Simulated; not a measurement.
# A hop: V_S in CaLa₂S₄

An S vacancy in CaLa₂S₄ (I4̄2d), in a supercell of 112 atoms with charge +2. A path for an S atom between two relaxed sites was found by the nudged elastic band method with three images, the highest of which climbs to the saddle (PBEsol). Points are images; the line only guides the eye.

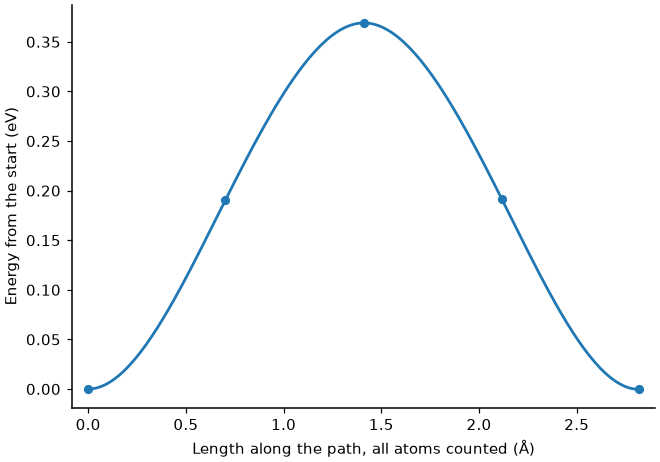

The barrier is 0.37 eV, the same both ways to within 0.01 eV. At the highest image the moving S atom is 2.71 Å from its nearest neighbour, a La atom, against 2.83 Å at the start. With an assumed attempt frequency of 10¹³ per second, that means about 1.9 × 10⁹ hops per second at 500 K. No image-charge correction is applied; it largely cancels along a path at fixed charge. The host's structure is taken as given; whether CaLa₂S₄ has it at room conditions isn't tested.

Values given without a source come from calculations.

Measured cost: 18 s on 1 × NVIDIA GB200 (shared by up to 2 runs) with 32 threads of Arm Neoverse V2, shared host (nudged elastic band, PBEsol, Ca16La32S63, 111 atoms, charge +2, k-mesh 1×1×1, cutoff 420 eV).
